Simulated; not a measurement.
# TePb (Fm-3m) under biaxial strain in the (111) plane, part 3 of 3

Aim: how do the optical modes of TePb (Fm-3m) shift and split under this strain?

DFT PBE, scalar-relativistic, plane waves, PAW; PAW set soft_1.

So far, mean high-frequency dielectric constant: step 4 (modes at rest) 26.3; step 6 (strain -2 %) 27.1.

In doubt: the program warns that the response may not be converged on this k-mesh (in some of the runs), which bears on the force constants and all frequencies.

## (7) Relaxation of a member: biaxial strain of +3 % in the (111) plane

The cell takes a biaxial strain of +3 % in the (111) plane. The strained lengths are held, while the rest of the cell and the atoms relax.

Contents of input.yaml:

```yaml
crystal:
  lattice:
    - [-0.1098418483, 3.27340939, 3.27340939]
    - [3.27340939, -0.1098418483, 3.27340939]
    - [3.27340939, 3.27340939, -0.1098418483]
  atoms:
    - { symbol: Te, position: [0.5, 0.5, 0.5] }
    - { symbol: Pb, position: [0.0, 0.0, 0.0] }
  conventional_axes: [[-1, 1, 0], [0, -1, 1], [1, 1, 1]]
kpoints:
  mp_grid: { grid: [16, 16, 16] }
hamiltonian:
  xc: pbe
  pseudopotentials: { kind: paw, paw: { folder: soft_1 } }
scf:
  occupations: { method: gaussian, width: 0.02 }
output:
  forces: true
  stress: true
  eigenvalues: true
relax:
  adjacent_minimum: "off"
  f_tol: 0.001
  max_steps: 60
  cell: { stress_tol: 0.01, fix: [a, b, gamma] }
```

On the command line:

```
> dft run input.yaml --threads 4 --pin off --max-ram 10240MiB --backend cpu --events-out ev --progress --plain --runs-dir out
```

Numbers of over 12 decimals in the logs are rounded to 6 here.

Log:

```text
[...]
Crystal: 2 atoms, lattice volume = 73.680 Å³
Basis set: ecut = 420 eV, 1435 PW (Γ), exchange–correlation on 64×64×64 points (8 copies of the dense FFT grid, shifted against one another)
Bands: 19, of which v1, the nominal top of the filled ones, is band 15 counted from 1 (14 counted from 0)
Symmetry: 12 space group operations
[...]
k-points: 417 of 4096
[...]
k-point 416: bands = [... 11 lower, -0.5010, 6.7741, 6.7741, 7.3457, 8.1995, 8.7993, 8.7993, 16.0555]
--- Relaxed structure (3 steps of the walk, 3 accepted, 1 SCFs on fresh bases) ---
[...]
cell:  # Å, volume = 72.9179 Å³
    - [-0.132040, 3.251212, 3.251212]
    - [3.251212, -0.132040, 3.251212]
    - [3.251212, 3.251212, -0.132040]
  atoms:
    - { symbol: Te, position: [0.5, 0.5, 0.5] }
    - { symbol: Pb, position: [0, 0, 0] }
[key lines of the parts left out:]
SCF converged after 6 iterations
Free energy (F): -18889.679239 eV
Fermi energy:    7.931719 eV
P = ⅓ Tr σ = -1.0500 GPa (-10.500 kbar)
```

Elapsed: 31 s, on 4 threads of Arm Neoverse V2, shared host; peak memory 0.75 GiB; 2 min of CPU time.

The steps of the relaxation:

| step | energy less that of the first step (eV) | largest force component (eV/Å) | pressure (GPa) | volume (Å³) |
| --- | --- | --- | --- | --- |
| 1 | 0.0000 | 0.0000 | -1.38 | 73.68 |
| 2 | -0.0012 | 0.0000 | -1.11 | 73.06 |
| 3 | -0.0013 | 0.0000 | -1.05 | 72.92 |
| 4* | -0.0012 | 0.0000 | -1.05 | 72.92 |

Relaxation steps marked * repeat the geometry before them on a plane-wave basis chosen anew for their cell, so energy and pressure can jump there.

The run keeps the 12 symmetry operations that it works with, so distortions that break them were not tested.

| conventional cell, symmetrised | before | after | change |
| --- | --- | --- | --- |
| a (Å) | 4.785 | 4.785 | -0.0 % |
| b (Å) | 4.785 | 4.785 | -0.0 % |
| c (Å) | 11.149 | 11.034 | -1.0 % |
| volume (Å³/atom) | 36.84 | 36.46 | -1.0 % |

The relaxed structure:

```xyz
2
Lattice="-0.1320 3.2512 3.2512 3.2512 -0.1320 3.2512 3.2512 3.2512 -0.1320" Properties=species:S:1:pos:R:3 pbc="T T T"
Te    3.1852    3.1852    3.1852
Pb    0.0000    0.0000    0.0000
```

This step gave:

| Item | Value |
| --- | --- |
| pressure | -1.050 GPa |
| gap on the k-mesh | 0.5363 eV |
| volume per atom | 36.46 Å³ |

The forces vanish by symmetry.

The cell shrank by 1.0 % in volume.

## (8) Modes of this member: biaxial strain of +3 % in the (111) plane

The zone-centre modes follow for biaxial strain of +3 % in the (111) plane, with the response to a field.

input.yaml, the sections that differ from step 7:

```yaml
crystal:
  lattice:
    - [-0.13203955, 3.2512116883, 3.2512116883]
    - [3.2512116883, -0.13203955, 3.2512116883]
    - [3.2512116883, 3.2512116883, -0.13203955]
  atoms:
    - { symbol: Te, position: [0.5, 0.5, 0.5] }
    - { symbol: Pb, position: [0.0, 0.0, 0.0] }
scf:
  occupations: { method: fixed }
output:
  eigenvalues: true
phonons:
  method: dfpt
  dielectric: true
  rigid_motions: translations
# kpoints, hamiltonian: as in step 7
# relax: removed
```

Log:

```text
[...]
Crystal: 2 atoms, lattice volume = 72.918 Å³
Basis set: ecut = 420 eV, 1411 PW (Γ), exchange–correlation on 64×64×64 points (8 copies of the dense FFT grid, shifted against one another)
Bands: 19, of which v1, the nominal top of the filled ones, is band 15 counted from 1 (14 counted from 0)
Symmetry: 12 space group operations
k-points: 1098 of 4096 (irreducible under 2 space group operations, time reversal used)
[...]
optical modes at Γ + LO–TO along q̂ = [1.0000, 0.0000, 0.0000]:
      ω (cm⁻¹)  modes    IR ((D/Å)²/amu)
[...]
optical modes at Γ + LO–TO along q̂ = [0.0000, 1.0000, 0.0000]:
      ω (cm⁻¹)  modes    IR ((D/Å)²/amu)
[...]
102.66      1             9.5641
  optical modes at Γ + LO–TO along q̂ = [0.0000, 0.0000, 1.0000]:
      ω (cm⁻¹)  modes    IR ((D/Å)²/amu)
        -32.13      1            10.6383
         17.60      1             8.4840
        102.66      1             9.5641
[key lines of the parts left out:]
SCF converged after 9 iterations
Free energy (F): -18889.679239 eV
Fermi energy:    7.663155 eV
```

It took 3.9 min on 4 threads; peak memory 4.8 GiB; 15 min of CPU time.

This step gave:

| Property | Result |
| --- | --- |
| sum-rule residual before enforcement | 2.30e-4 eV/Å² |
| miss of the charge sum rule | 0.007135 e |
| estimated error of the dielectric tensor | 0.1143 |
| estimated error of the Born charges | 0.03272 e |
| highest optical mode at the zone centre (no LO-TO term) | 29.48 cm⁻¹ |
| lowest optical zone-centre mode | -32.13 cm⁻¹ |
| mean high-frequency dielectric constant | 25.40 |
| largest Born charge (third of the trace) | -5.702 e |
| top of the zone-centre spectrum with the field | 102.7 cm⁻¹ |

Without the LO-TO term. Patterns of degenerate modes are one choice out of their space. The modes at Γ (shares of kinetic energy by element, %) (negative means imaginary):

| mode | frequency (cm⁻¹) | symmetry | Te % | Pb % |
| --- | --- | --- | --- | --- |
| 1 | -32.1 | Eu | 62 | 38 |
| 2 | -32.1 | Eu | 62 | 38 |
| 3 | 0.0 | acoustic | 38 | 62 |
| 4 | 0.0 | acoustic | 38 | 62 |
| 5 | 0.0 | acoustic | 38 | 62 |
| 6 | 29.5 | A2u | 62 | 38 |

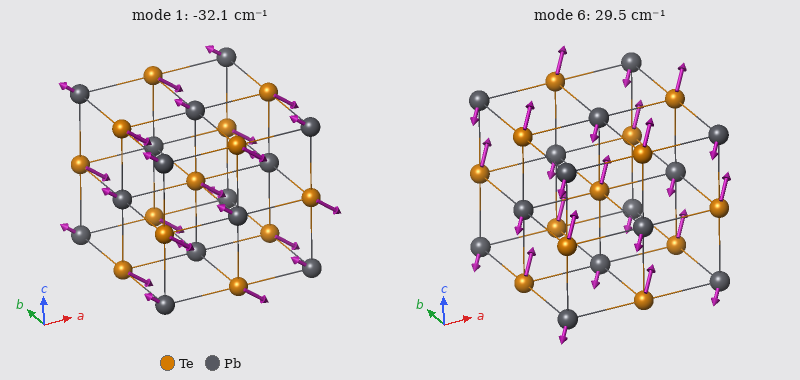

Displacement patterns of modes 1 and 6 at Γ; arrows are exaggerated. Some periodic images of atoms are drawn too.

Transverse modes; imaginary modes are left out. Lines of the infrared spectrum (strongest = 100):

| position (cm⁻¹) | label | relative intensity |
| --- | --- | --- |
| 30 | A2u | 100 |

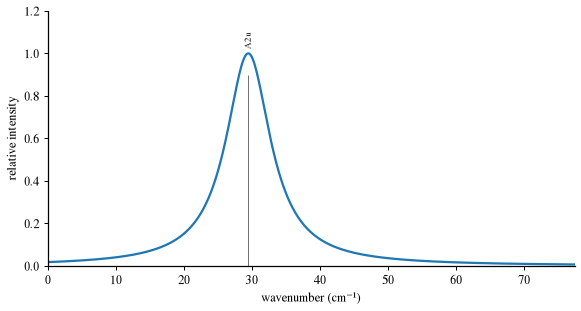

The infrared spectrum, broadened with Lorentzians of width 8 cm⁻¹; bars mark the lines.

Without the LO-TO term the lowest optical mode is imaginary, 32.1i cm⁻¹, so the energy falls along it, and the highest lies at 29.5 cm⁻¹.

Between step 4 and this run (strain 3 %) the value for the mean high-frequency dielectric constant moves from 26.3 to 25.4 (-3 %).

## (9) The series together

The members are set side by side, also those not shown above.

Stress is positive in compression; energies are extrapolated to zero smearing, and E0 is that at rest; the axis is the normal of the plane; imaginary frequencies occur in the series; the edges not held and the atoms are relaxed in each cell. State of the crystal along the series:

| strain (%) | in-plane stress (GPa) | free strain along [111] (%) | E - E0 (meV/atom) | gap on mesh (eV) | ε∞ along the axis | ε∞ across the axis, mean | ε0 along the axis | ε0 across the axis, mean | largest Born charge in size, a third of the trace (e) |
| --- | --- | --- | --- | --- | --- | --- | --- | --- | --- |
| -2 | 1.204 | 2.041 | 5.244 | 0.524 | 28.75 | 26.33 | 948.5 | 189.9 | 5.765 |
| -1 | 0.5883 | 1.02 | 1.294 | 0.6923 | 27.49 | 26.3 | 635.7 | 267.1 | 5.752 |
| 0 | 0.004472 | 0 | 0 | 0.8344 | 26.31 | 26.31 | 476.1 | 476.1 | 5.737 |
| 1 | -0.5528 | -1.005 | 1.228 | 0.7346 | 25.27 | 26.31 | 382.5 | 3146 | 5.722 |
| 2 | -1.079 | -2.016 | 4.847 | 0.6354 | 24.28 | 26.34 | - | - | 5.711 |
| 3 | -1.575 | -3.03 | 10.72 | 0.5363 | 23.39 | 26.41 | - | - | 5.702 |

Without the LO-TO term; optical modes are counted from below at rest and tracked from member to member by their patterns, and modes that stay within 0.3 cm⁻¹ of each other stand once; labels, where given, are those at rest; imaginary frequencies occur in the series; the edges not held and the atoms are relaxed in each cell. Optical modes along the series:

| strain (%) | optical mode 1 T1u, doublet (cm⁻¹) | optical mode 2 T1u, singlet (cm⁻¹) |
| --- | --- | --- |
| -2 | 40.89 | 19.53 |
| -1 | 34.2 | 22.89 |
| 0 | 25.36 | 25.36 |
| 1 | 9.75 | 27.1 |
| 2 | -21.56 | 28.46 |
| 3 | -32.13 | 29.48 |

Value and slope at zero strain of a cubic (a lower polynomial where under five rows exist) through the rows within 2 % of rest. Slopes at rest:

| mode | frequency (cm⁻¹) | shift per percent of strain (cm⁻¹) | shift per GPa of compressive stress (cm⁻¹) |
| --- | --- | --- | --- |
| optical mode 2 T1u, singlet | 25.3 | 2.06 | -3.62 |

## (10) What came out

```
members                                                          : 6
highest optical mode at the zone centre (no LO-TO term), at rest : 25.36 cm⁻¹
biaxial modulus in the (111) plane                               : 57.1 GPa
optical mode 2 T1u, singlet, shift per percent                   : 2.06 cm⁻¹
```

In words: The stress changes by 0.57 GPa for each percent, a biaxial modulus of 57 GPa in the (111) plane. For each percent the free edge responds with -1.01 %. The strain lowers the symmetry: the level at 25.4 cm⁻¹ splits, into -32.1 and 29.5 cm⁻¹ at +3 %. Within 2 % of rest optical mode 2 T1u, singlet bends away from a straight line, so a single slope holds only near rest. A mode is imaginary at strain (%) 2 and 3, where this structure is not a minimum. 3 further members of the series met a limit of time or did not converge and are missing. With the field response the log warns that the k mesh is coarse for the force constants too, so the frequencies are to be taken as unconverged. These are harmonic frequencies at zero temperature: anharmonic shifts, linewidths and thermal expansion are left out. Spin-orbit coupling is left out, which can matter for the heavy elements here. Only the zone centre was solved, so an instability at another wavevector cannot show here.

[Logs are printed without paths, hosts, clocks, repeated set-up lines and the standing remarks that a program may print on its own settings, such as how far it seeks lower states.]

[Hosts, paths, dates, database ids (printed as entryN), source tags and the programs' standing remarks are cut or masked in the printed files.]
